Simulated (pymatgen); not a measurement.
# AlCo₃C seen with X-rays and with neutrons

AlCo₃C in the cubic space group Pm3̄m; a = 3.723 Å (computed by DFT). The two patterns below are simulations from the same structure, for X-rays of 0.5 Å and neutrons of 1.622 Å (without magnetic scattering). The axis d doesn’t depend on the wavelength, so lines of the same planes stand at the same place.

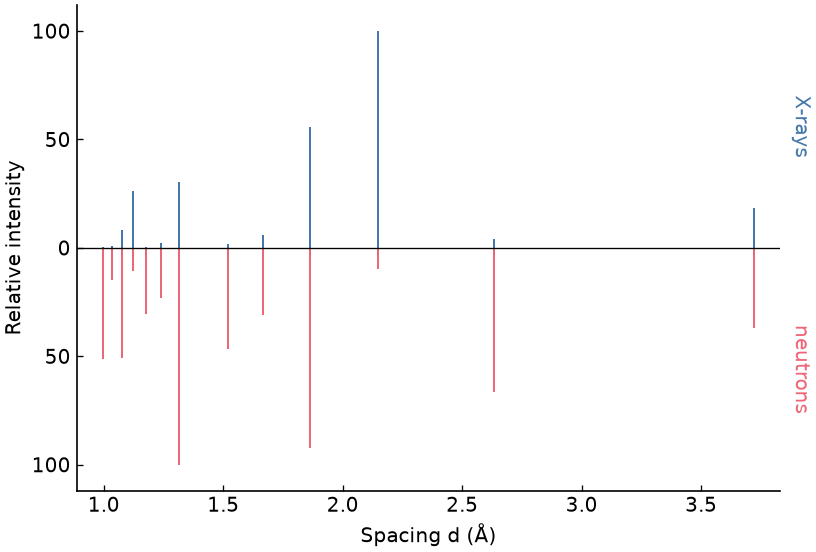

In the range that both cover, (111) (d = 2.149 Å) is the strongest line with X-rays and (220) (d = 1.316 Å) with neutrons. (220) goes from 30 % with X-rays to 100 % with neutrons. (111) goes from 100 % with X-rays to 10 % with neutrons. X-rays scatter from electrons, so Co with 27 of them outweighs C with 6, and the atoms' scattering falls off towards small d. Neutrons scatter from nuclei, without such a fall-off, and with scattering lengths that have nothing to do with the number of electrons: 2.5 fm for Co, 3.4 fm for Al and 6.6 fm for C. The X-ray pattern was computed with B factors of 1.2 to 1.9 Å², the neutron pattern with B factors of 0.3 to 0.5 Å². Both patterns are scaled to their strongest line in the range shown; lines under about 1 % are missing. Whether AlCo₃C takes this structure at room conditions isn't tested here.

What the underlying runs cost (pymatgen, AlCo3C), all on 1 thread of Arm Neoverse V2, shared host:

| run | wall time |
| --- | --- |
| X-ray powder pattern | 1.2 s |
| neutron powder pattern | 1.2 s |
